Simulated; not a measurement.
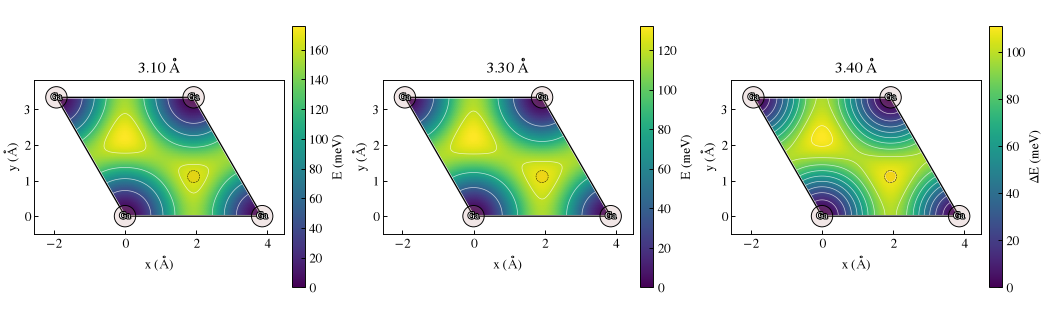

Three maps of one series, each from its own lowest grid point and on its own colour scale; the height changes from map to map. Cu on a GaP(111) slab cut from the F-43m phase, its upper half relaxed before the scan (4 atoms of substrate and one adsorbate in a 1 × 1 cell). Cu is moved over the surface cell at a fixed height above a rigid substrate; the origin of the map has the adsorbate above Ga4. Places are given modulo a cell vector. The map is drawn in real space over the plane of the surface. The grid has 6 × 6 points. Energies: meV, counted from the lowest grid point. With one adsorbate in each 1 × 1 cell, its nearest image is 3.9 Å away, so neighbouring adsorbates interact. At a fixed height the lowest place need not be the adsorption site. These are results of DFT PBE+D3(BJ), scalar-relativistic, plane waves, PAW, not measurements. Settings: cutoff 420 eV, k-mesh 9×9×1, gaussian smearing 0.05 eV, spin-polarised.

In the figure: a smooth colour map with a few white contour lines, labelled circles for the atoms of the top layer and small ones for the second layer, the outline of one cell of the plane. Between grid points the surface is interpolated.

The span runs from the lowest to the highest grid point; passes are read from the interpolated surfaces.

| height | lowest grid point | span (meV) | easiest pass (meV) |
| --- | --- | --- | --- |
| 3.10 Å | the top site over a surface Ga atom | 176 | 151 |
| 3.30 Å | the top site over a surface Ga atom | 132 | 116 |
| 3.40 Å | the top site over a surface Ga atom | 111 | 97.8 |

Q: One more map of the series was computed, for the height 2.80 Å. What do you expect for it?

A: The computed span is 201 meV, the largest of the series. The lowest grid point is the top site over a surface Ga atom, as for 3.10 Å, 3.30 Å and 3.40 Å. The easiest pass out of the lowest well is about 158 meV.

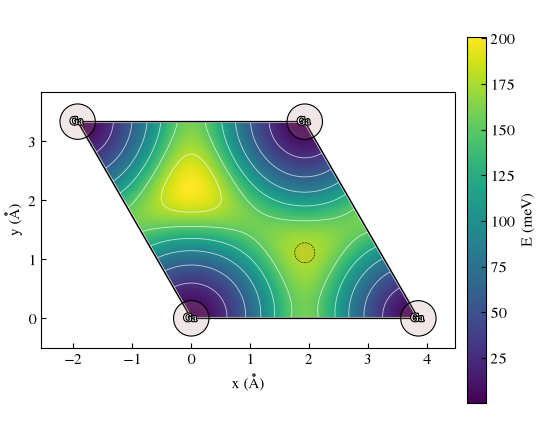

The map for 2.80 Å.

PAW datasets: the set soft_1.

Run times: 4 timed runs behind this (inputs of 5 atoms) took 8.7 to 14 min of wall time each, on one thread of Intel Xeon 6975P-C (Granite Rapids) or Intel Xeon Platinum 8488C (Sapphire Rapids). Launch command: `dft run input.yaml --threads 1 --pin off --max-ram 3072MiB --backend cpu --events-out ev --progress --plain --runs-dir out`. The hosts were shared with other jobs. The program was a development build.
